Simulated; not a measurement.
# SiO2: optical response, part 2 of 2

This session takes SiO2 and sets out to get the dielectric function, estimate band transport and compute the clamped-ion elastic constants.

DFT LDA, scalar-relativistic, plane waves, PAW.

**4. The clamped-ion tensor**

Contents of input.yaml:

```yaml
crystal:
  lattice:
    - [3.9619876946, 2.287454662, 2.6065188632]
    - [-3.9619876946, 2.287454662, 2.6065188632]
    - [0.0, -4.5749093239, 2.6065188633]
  atoms:
    - { symbol: Si, position: [0.7153624012, 0.2846375988, 0.5] }
    - { symbol: Si, position: [0.5, 0.7153624012, 0.2846375988] }
    - { symbol: Si, position: [0.2846375988, 0.5, 0.7153624012] }
    - { symbol: O, position: [0.3090247458, 0.6909752542, 0.5] }
    - { symbol: O, position: [0.5, 0.3090247458, 0.6909752542] }
    - { symbol: O, position: [0.6909752542, 0.5, 0.3090247458] }
    - { symbol: O, position: [0.0, 0.333479383, 0.666520617] }
    - { symbol: O, position: [0.666520617, 0.0, 0.333479383] }
    - { symbol: O, position: [0.333479383, 0.666520617, 0.0] }
basis:
  ecutwfc: 420
kpoints:
  mp_grid: { grid: [6, 6, 6] }
hamiltonian:
  xc: lda
scf:
  occupations: { method: fixed }
output:
  forces: true
  stress: true
  eigenvalues: true
  polarization: {}
elastic:
  mode: clamped_ion
  stencil: two_point
```

The run is started by

```console
dft run input.yaml --threads 4 --pin off --max-ram 12288MiB --backend cpu --events-out ev --progress --plain --runs-dir out
```

Output:

```text
Warning: RAYON_NUM_THREADS=4 ignored (pool sized by the plan → 4); use --threads N
Engine: dft, aarch64-unknown-linux-gnu
Pseudopotentials: kind: paw
Pseudopotential: Si, paw, valence charge 4, recommended cutoff 420 eV (normal), Si.paw
Pseudopotential: O, paw, valence charge 6, recommended cutoff 420 eV (normal), O.paw
Functional definition: SPW92
  exchange = slater_x
  correlation = pw_c
Crystal: 9 atoms, lattice volume = 141.735 Å³
Basis set: ecut = 420 eV, 2775 PW (Γ)
Bands: 33, of which v1, the nominal top of the filled ones, is band 24 counted from 1 (23 counted from 0)
Symmetry: 6 space group operations
Space group: R32 (ITA 155), of the structure as read, at distance tolerance 5.2e-5 Å
k-points: 32 of 216 (time reversal used)
Non-local potential: Si, projectors of the file, l = 0: 2, l = 1: 2, l = 2: 2
Non-local potential: O, projectors of the file, l = 0: 2, l = 1: 2, l = 2: 1
PAW form: soft (Blöchl's): semilocal exchange-correlation on the pseudo side does not see the compensation charge
PAW frozen core: Si, regenerated for the run's functional, and the local potential with it (the file was generated under x = pbe(κ = 0.804, μ = 0.2195149727645171), c = pbe(β = 0.06672455060314922))
PAW frozen core: O, regenerated for the run's functional, and the local potential with it (the file was generated under x = pbe(κ = 0.804, μ = 0.2195149727645171), c = pbe(β = 0.06672455060314922))
PAW one-centre angular grid: Si, 110 points (default); XC on 64 Gauss nodes
PAW one-centre angular grid: O, 110 points (default); XC on 64 Gauss nodes
Initial density: superposition of atomic densities (neutral atoms: chi_scale 0, normalization atom), corrected by the library's trained network
Initial wavefunctions: pseudopotential atomic-orbital guess
Functional: x = slater, c = lda
SCF iter   1: F=—  HF=-5167.833391 eV  |F-HF|=—  |Δ(HF+E_count)|=         —  Δρ=1.24e-2  dr2=1.94e-1  ethr=1.77e-3  ⟨swp⟩=4.9  Hψ=4777  notcnv=0  defer=218
preconditioner: auto → Resta (q_TF=auto, 2.278 Å⁻¹)  ε∞=2.8  [insulator: Δε(μ)=5.412 eV  Ē_g=16.307 eV  n_scr=24 (ndim 8)  ℏωp=21.6 eV  f_vac=0.294  ε∞_Penn≈2.8]
SCF iter   2: F=—  HF=-5167.778081 eV  |F-HF|=—  |Δ(HF+E_count)|=   5.53e-2  Δρ=3.36e-3  dr2=6.20e-3  ethr=4.04e-4  ⟨swp⟩=2.6  Hψ=1913  notcnv=0  defer=224
SCF iter   3: F=—  HF=-5167.776580 eV  |F-HF|=—  |Δ(HF+E_count)|=   1.50e-3  Δρ=1.46e-3  dr2=2.19e-3  ethr=1.29e-5  ⟨swp⟩=2.1  Hψ=1575  notcnv=0  defer=224
SCF iter   4: F=—  HF=-5167.776234 eV  |F-HF|=—  |Δ(HF+E_count)|=   3.46e-4  Δρ=6.72e-4  dr2=4.57e-4  ethr=4.57e-6  ⟨swp⟩=2.0  Hψ=1029  notcnv=0  defer=224
SCF iter   5: F=—  HF=-5167.776164 eV  |F-HF|=—  |Δ(HF+E_count)|=   6.97e-5  Δρ=1.90e-4  dr2=4.20e-5  ethr=9.51e-7  ⟨swp⟩=2.0  Hψ=1541  notcnv=0  defer=219
SCF iter   6: F=—  HF=-5167.776160 eV  |F-HF|=—  |Δ(HF+E_count)|=   4.24e-6  Δρ=2.88e-5  dr2=1.72e-6  ethr=8.75e-8  ⟨swp⟩=2.0  Hψ=1454  notcnv=0  defer=102
SCF iter   7: F=—  HF=-5167.776159 eV  |F-HF|=—  |Δ(HF+E_count)|=   1.09e-6  Δρ=6.18e-6  dr2=9.67e-8  ethr=3.59e-9  ⟨swp⟩=2.0  Hψ=1491  notcnv=0  defer=93
SCF iter   8: F=—  HF=-5167.776159 eV  |F-HF|=—  |Δ(HF+E_count)|=   3.17e-7  Δρ=1.53e-6  dr2=6.85e-9  ethr=2.02e-10  ⟨swp⟩=2.1  Hψ=1395  notcnv=0  defer=93
SCF iter   9: F=—  HF=-5167.776159 eV  |F-HF|=—  |Δ(HF+E_count)|=   2.59e-8  Δρ=2.27e-7  dr2=1.40e-10  ethr=1.43e-11  ⟨swp⟩=2.1  Hψ=1433  notcnv=0  defer=93
SCF iter  10: F=—  HF=-5167.776159 eV  |F-HF|=—  |Δ(HF+E_count)|=  4.49e-10  Δρ=4.98e-8  dr2=3.82e-12  ethr=2.91e-13 (applied; sched 1.00e-12)  ⟨swp⟩=2.0  Hψ=1596  notcnv=0  defer=93
[... 1 line left out ...]
SCF 1 converged in 11 iterations: F = -5167.776159 eV  dr2 = 8.29e-14
Crystal: 9 atoms, lattice volume = 141.452 Å³
Basis set: ecut = 420 eV, 2771 PW (Γ)
Symmetry: 2 space group operations
k-points: 68 of 216 (time reversal used)
Initial density: handed on by an earlier stage of this run
Initial wavefunctions: pseudopotential atomic-orbital guess (no wavefunctions were taken with the density)
[... 2 lines left out ...]
preconditioner: auto → Resta (q_TF=auto, 2.279 Å⁻¹)  ε∞=2.7  [insulator: Δε(μ)=5.565 eV  Ē_g=16.443 eV  n_scr=24 (ndim 8)  ℏωp=21.6 eV  f_vac=0.283  ε∞_Penn≈2.7]
[... 12 lines left out ...]
SCF 2 converged in 13 iterations: F = -5167.775460 eV  dr2 = 5.61e-15
NSCF: frozen V_eff on 70 k-points
Crystal: 9 atoms, lattice volume = 142.019 Å³
[... 2 lines left out ...]
preconditioner: auto → Resta (q_TF=auto, 2.277 Å⁻¹)  ε∞=2.7  [insulator: Δε(μ)=5.609 eV  Ē_g=16.443 eV  n_scr=24 (ndim 8)  ℏωp=21.6 eV  f_vac=0.283  ε∞_Penn≈2.7]
[... 12 lines left out ...]
SCF 3 converged in 13 iterations: F = -5167.775544 eV  dr2 = 1.70e-14
NSCF: frozen V_eff on 70 k-points
Basis set: ecut = 420 eV, 2769 PW (Γ)
[... 2 lines left out ...]
preconditioner: auto → Resta (q_TF=auto, 2.279 Å⁻¹)  ε∞=2.7  [insulator: Δε(μ)=5.577 eV  Ē_g=16.442 eV  n_scr=24 (ndim 8)  ℏωp=21.6 eV  f_vac=0.283  ε∞_Penn≈2.7]
[... 9 lines left out ...]
SCF 4 converged in 10 iterations: F = -5167.775312 eV  dr2 = 3.64e-14
NSCF: frozen V_eff on 34 k-points
Basis set: ecut = 420 eV, 2799 PW (Γ)
[... 2 lines left out ...]
preconditioner: auto → Resta (q_TF=auto, 2.277 Å⁻¹)  ε∞=2.7  [insulator: Δε(μ)=5.596 eV  Ē_g=16.444 eV  n_scr=24 (ndim 8)  ℏωp=21.6 eV  f_vac=0.283  ε∞_Penn≈2.7]
[... 9 lines left out ...]
SCF 5 converged in 10 iterations: F = -5167.775474 eV  dr2 = 2.56e-14
NSCF: frozen V_eff on 34 k-points
[... 2 lines left out ...]
preconditioner: auto → Resta (q_TF=auto, 2.278 Å⁻¹)  ε∞=2.7  [insulator: Δε(μ)=5.588 eV  Ē_g=16.443 eV  n_scr=24 (ndim 8)  ℏωp=21.6 eV  f_vac=0.283  ε∞_Penn≈2.7]
[... 10 lines left out ...]
SCF 6 converged in 11 iterations: F = -5167.775876 eV  dr2 = 4.88e-14
NSCF: frozen V_eff on 70 k-points
[... 2 lines left out ...]
SCF iter   2: F=—  HF=-5167.775963 eV  |F-HF|=—  |Δ(HF+E_count)|=   3.31e-4  Δρ=5.26e-4  dr2=2.19e-4  ethr=2.01e-6  ⟨swp⟩=2.6  Hψ=3393  notcnv=0  defer=476
SCF iter   3: F=—  HF=-5167.775874 eV  |F-HF|=—  |Δ(HF+E_count)|=   8.88e-5  Δρ=2.06e-4  dr2=5.02e-5  ethr=4.57e-7  ⟨swp⟩=2.5  Hψ=3510  notcnv=0  defer=463
SCF iter   4: F=—  HF=-5167.775859 eV  |F-HF|=—  |Δ(HF+E_count)|=   1.55e-5  Δρ=3.21e-5  dr2=1.03e-6  ethr=1.05e-7  ⟨swp⟩=2.0  Hψ=3306  notcnv=0  defer=342
SCF iter   5: F=—  HF=-5167.775855 eV  |F-HF|=—  |Δ(HF+E_count)|=   3.83e-6  Δρ=1.03e-5  dr2=1.19e-7  ethr=2.15e-9  ⟨swp⟩=2.5  Hψ=3500  notcnv=0  defer=233
SCF iter   6: F=—  HF=-5167.775855 eV  |F-HF|=—  |Δ(HF+E_count)|=   1.16e-8  Δρ=3.87e-6  dr2=1.75e-8  ethr=2.48e-10  ⟨swp⟩=2.0  Hψ=3470  notcnv=0  defer=233
SCF iter   7: F=—  HF=-5167.775855 eV  |F-HF|=—  |Δ(HF+E_count)|=   1.51e-9  Δρ=9.25e-7  dr2=1.49e-9  ethr=3.65e-11  ⟨swp⟩=2.0  Hψ=3015  notcnv=0  defer=233
SCF iter   8: F=—  HF=-5167.775855 eV  |F-HF|=—  |Δ(HF+E_count)|=  9.41e-10  Δρ=1.46e-7  dr2=5.07e-11  ethr=3.09e-12  ⟨swp⟩=2.2  Hψ=3230  notcnv=0  defer=233
SCF iter   9: F=—  HF=-5167.775855 eV  |F-HF|=—  |Δ(HF+E_count)|=  4.64e-11  Δρ=9.34e-8  dr2=9.27e-12  ethr=1.06e-13 (applied; sched 1.00e-12)  ⟨swp⟩=2.0  Hψ=3390  notcnv=0  defer=233
SCF iter  10: F=—  HF=-5167.775855 eV  |F-HF|=—  |Δ(HF+E_count)|=    0.00e0  Δρ=2.90e-8  dr2=9.77e-13  ethr=1.93e-14 (applied; sched 1.00e-12)  ⟨swp⟩=2.0  Hψ=3582  notcnv=0  defer=233
SCF iter  11: F=-5167.775855 eV  HF=-5167.775855 eV  |F-HF|=0.00e0  |Δ(HF+E_count)|=  9.09e-13  Δρ=6.70e-9  dr2=6.80e-14  ethr=1.00e-12  ⟨swp⟩=3.0  Hψ=8992  notcnv=0
SCF 7 converged in 11 iterations: F = -5167.775855 eV  dr2 = 6.80e-14
NSCF: frozen V_eff on 70 k-points
NSCF: frozen V_eff on 34 k-points
SCF converged after 11 iterations
Free energy (F): -5167.776159 eV
Harris-Foulkes:  -5167.776159 eV  (|F-HF|=1.82e-12)
Internal energy: -5167.776159 eV  (E = F + TS)
E sigma→0 (E₀):  -5167.776159 eV
Fermi energy:    0.084491 eV
--- Per-component energies (eV) ---
  E_band       = -318.762586
  E_kinetic    = 1202.065682
  E_local      = -3836.732730  (includes V_loc(G=0)·N_el)
  E_nonlocal   = 376.841809
  E_hartree    = 1441.218455
  E_xc         = -602.476626
  E_vxc        = -705.036019  (∫ρ·V_xc dr)
  E_paw        = -2349.005151  (= ΣΔE_a)
  E_vpaw       = -238.354104  (= ΣTr[D̂ρ^β])
  E_aug_tail   = 0.015875  (compensation charges beyond the density's cutoff)
  E_ewald      = -1400.537993
  E_core_change = 0.834521  (= ΣΔE_core)
  E_smearing   = -0.000000  (= −TS)
  E_closure    = -0.000000  (closes the sum)
  Σ components = -5167.776159   (vs F -5167.776159, Δ=0.00e0)
--- Forces (eV/Å), atoms counted from 1 ---
  atom   1  Si    -0.00068411     0.00000000     0.00000000
  atom   2  Si     0.00034205    -0.00059246     0.00000000
  atom   3  Si     0.00034205     0.00059246    -0.00000000
  atom   4  O     -0.00017445     0.00000000     0.00000000
  atom   5  O      0.00008723    -0.00015108     0.00000000
  atom   6  O      0.00008723     0.00015108    -0.00000000
  atom   7  O      0.00029175    -0.00050533     0.00000000
  atom   8  O      0.00029175     0.00050533    -0.00000000
  atom   9  O     -0.00058350     0.00000000     0.00000000
  max |Σ_I F_I| component: 9.03e-17 eV/Å
--- Stress (GPa, compression-positive) ---
       -0.006291      -0.000000       0.000000
       -0.000000      -0.006291       0.000000
        0.000000       0.000000       0.000936
  P = ⅓ Tr σ = -0.0039 GPa (-0.039 kbar)
--- Band table (eV; the first three rows and the last of 32) ---
  k-point 0: bands = ["-19.0841", "-17.4412", "-17.4412", "-16.9950", "-16.8400", "-16.8400", "-8.2226", "-8.2226", "-5.6093", "-4.8902", "-4.8902", "-4.5029", "-3.6835", "-2.5549", "-2.5549", "-1.7620", "-1.6905", "-1.6905", "-1.6124", "-0.7735", "-0.7735", "-0.2820", "-0.2820", "0.0845", "5.6726", "9.1589", "9.3313", "9.4868", "9.4868", "10.1975", "10.1975", "11.0423", "11.0423"]
  k-point 1: bands = ["-19.0351", "-17.6858", "-17.2788", "-16.9797", "-16.8741", "-16.8028", "-8.5057", "-7.7993", "-5.6017", "-4.9832", "-4.8452", "-4.5448", "-3.6685", "-2.5999", "-2.4787", "-1.9010", "-1.7071", "-1.6802", "-1.5646", "-0.8149", "-0.7581", "-0.4816", "-0.1445", "0.0183", "5.9327", "8.9027", "9.3192", "9.5599", "9.6913", "10.1375", "10.4146", "10.9313", "11.0421"]
  k-point 2: bands = ["-18.9138", "-17.9497", "-17.2053", "-16.9362", "-16.8906", "-16.7900", "-8.6595", "-7.3113", "-5.6137", "-5.1114", "-4.8300", "-4.6401", "-3.6424", "-2.6409", "-2.3828", "-2.1613", "-1.6534", "-1.6369", "-1.5465", "-0.8821", "-0.7949", "-0.6797", "-0.1630", "0.0117", "6.6041", "8.3992", "9.0106", "9.6505", "10.0360", "10.3266", "10.8269", "11.0117", "11.1878"]
  k-point 31: bands = ["-18.1837", "-18.0948", "-18.0948", "-16.9135", "-16.8014", "-16.8014", "-7.4201", "-6.6310", "-6.6310", "-5.4840", "-4.7815", "-4.7815", "-3.6119", "-2.8104", "-2.3356", "-2.3356", "-2.0573", "-1.0791", "-1.0791", "-0.9339", "-0.9339", "-0.9319", "-0.7141", "-0.7141", "8.6473", "9.0583", "9.5005", "9.5005", "10.1279", "10.1279", "10.9277", "11.0045", "11.9974"]
--- Elastic constants: 3 strain directions × 2 members + reference (group order 6) ---
  dense FFT box of the reference and of every strained cell: 36×36×36
  strains applied: 11, 33, 23; error gains: componentwise 1.00 (the most a stress slope's error grows in a printed constant), spectral 1.41 (1 for all six strains in a standard setting)
  C = ∂σ_k/∂η_j (tension-positive GPa; Voigt order 11 22 33 23 13 12):
       305.294     77.750     72.245      3.475      0.000      0.000
        77.750    305.294     72.245     -3.475      0.000      0.000
        72.245     72.245    342.844      0.000      0.000      0.000
         3.453     -3.453      0.000     95.854      0.000      0.000
         0.000      0.000      0.000      0.000     95.854      3.453
         0.000     -0.000      0.000     -0.000      3.475    113.772
  reference stress σ⁰ (GPa):      0.006      0.006     -0.001     -0.000     -0.000      0.000
  C* (energy form; C + prestress term) asymmetry max|C*_kj − C*_jk| = 2.190e-2 GPa — a small one proves nothing (zero by symmetry where the batch's group is 432, −43m or m−3m); a large one is finite-difference/SCF noise where every solve meets its electron count
  moduli (Voigt/Reuss/Hill, GPa): K = 155.32/155.03/155.18   G = 109.84/108.23/109.04   E = 265.04   ν = 0.215
  mechanically stable: yes (min eigenvalue of sym C = 95.21 GPa)
  e, the proper piezoelectric tensor (elastic.mode: clamped_ion; C/m²; rows x y z; Voigt order 11 22 33 23 13 12):
      -0.23279    0.23279   -0.00000    0.03704    0.00000    0.00000
       0.00000   -0.00000   -0.00000   -0.00000   -0.03704    0.23279
      -0.00000    0.00000   -0.00000   -0.00000    0.00000   -0.00000
  ±, each entry's uncertainty from the finite density of the strings (C/m²), an estimate: the size of the correction for it that the entry includes:
       0.00074    0.00074    0.00000    0.00002    0.00000    0.00000
       0.00000    0.00000    0.00000    0.00000    0.00002    0.00074
       0.00000    0.00000    0.00000    0.00000    0.00000    0.00000
  the group's symmetry takes up to 1.3e-8 C/m² out of the measured responses: error of the strings' finite density and of the mesh across them, as far as it breaks the symmetry (raise kpoints.mp_grid and any string_points); the largest step of a string from the reference is 0.002 rad
  strain η (Voigt 11):  stress-route row diagonal C_11 = 305.29 GPa, energy-path curvature d²(F+E_count+ΔE)/dδ²/Ω₀ = 305.55 GPa
         δ    σ_11 (GPa)             F (eV)   n_scf  n_hpsi   n_pw
    -2.000e-3      -0.6081       -5167.7754599      13   60577   2791
     2.000e-3       0.6130       -5167.7755439      13   59991   2799
  strain η (Voigt 33):  stress-route row diagonal C_33 = 342.84 GPa, energy-path curvature d²(F+E_count+ΔE)/dδ²/Ω₀ = 343.01 GPa
         δ    σ_33 (GPa)             F (eV)   n_scf  n_hpsi   n_pw
    -2.000e-3      -0.6902       -5167.7753124      10   24606   2790
     2.000e-3       0.6812       -5167.7754745      10   24357   2799
  strain η (Voigt 23):  stress-route row diagonal C_44 = 95.85 GPa, energy-path curvature d²(F+E_count+ΔE)/dδ²/Ω₀ = 96.19 GPa
         δ    σ_23 (GPa)             F (eV)   n_scf  n_hpsi   n_pw
    -2.000e-3      -0.1917       -5167.7758761      11   54936   2795
     2.000e-3       0.1917       -5167.7758549      11   54996   2794
--- Formal polarisation (Berry phase): one branch of a lattice of values; only differences between neighbouring runs are physical ---
  axis  mesh            electronic          ionic      p = total  spread (rad)  least overlap  resolved gap  δp at fixed H ≤   (phases in cycles; p mod 2; gap in eV; gap and δp judge the states as solved, not the mesh's step, its correction or the SCF's stop)
  b1    6×6×6          -0.00000000    21.00000000    21.00000000      0.016657         0.9808        5.5880           2.1e-6
  b2    6×6×6           0.00000000    21.00000000    21.00000000      0.016657         0.9808        5.5880           2.1e-6
  b3    6×6×6           0.00000000    21.00000000    21.00000000      0.016657         0.9808        5.5880           2.1e-6
  quantum along a1:   0.07429817 e/Å² =   119.038796 µC/cm²
  quantum along a2:   0.07429817 e/Å² =   119.038796 µC/cm²
  quantum along a3:   0.07429817 e/Å² =   119.038796 µC/cm²
  P = ( -0.00000000,   0.00000000,   1.15857374) e/Å² = (   -0.000000,     0.000000,  1856.239780) µC/cm²  (mod the quanta)
```

Wall time 2.1 min (4 threads of Arm Neoverse V1, shared host); peak memory 0.66 GiB.

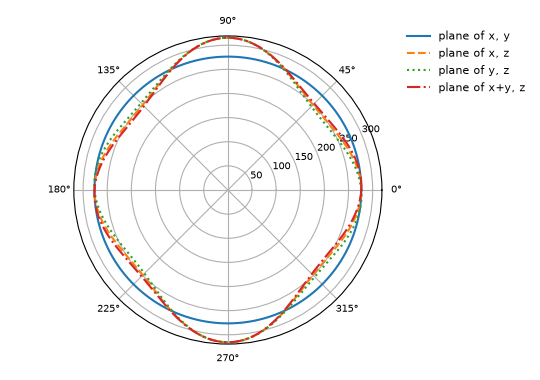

Young's modulus (GPa, as the radius) by direction in planes through the Cartesian axes; the angle runs from the first direction named to the second, and planes that repeat another are left out.

Proper clamped-ion piezoelectric tensor e (C/m²; columns xx yy zz yz xz xy; signs follow the cell's orientation):

```
x   -0.233  0.233  0.000  0.037  0.000  0.000
y    0.000  0.000  0.000  0.000 -0.037  0.233
z    0.000  0.000  0.000  0.000  0.000  0.000
```

**5. Outcome**

What follows sums up all 2 parts.

| quantity | value |
| --- | --- |
| highest peak of ε₂ (z) | 3.6 at 10.2 eV |
| reflectivity at 2.2 eV (z) | 0.04 |
| ε₁ at zero energy (z) | 2.29 |
| α passes 10⁴ cm⁻¹ (z) | at 7.3 eV |
| conductivity masses at 10¹⁸ cm⁻³, 300 K (n, p) | 0.59, 3.78 m0 |
| Seebeck at 10¹⁸ cm⁻³, 300 K (n, p) | -424, 764 μV/K |
| C11, C12, C44 (clamped-ion) | 305, 78, 96 GPa |
| C33, C13, C66 (clamped-ion) | 343, 72, 114 GPa |
| B, G, E (Hill) (clamped-ion) | 155, 109, 265 GPa |
| Poisson ratio (clamped-ion) | 0.22 |
| largest piezoelectric component e, in size (clamped-ion) | 0.23 C/m² |

The absorption edge (7.3 eV along z) is to be set beside the least direct gap on the SCF mesh, 5.59 eV; the first transitions are weak or forbidden. The energies are Kohn-Sham differences, with no quasiparticle shift and no excitons. With a semilocal gap the spectrum usually lies too low in energy, while excitons would move weight downwards. Electrons are the lighter carriers (0.59 against 3.78 m0, harmonic means), so at equal τ they conduct better. With the atoms clamped, the diagonal constants are upper bounds for a structure at a true minimum.
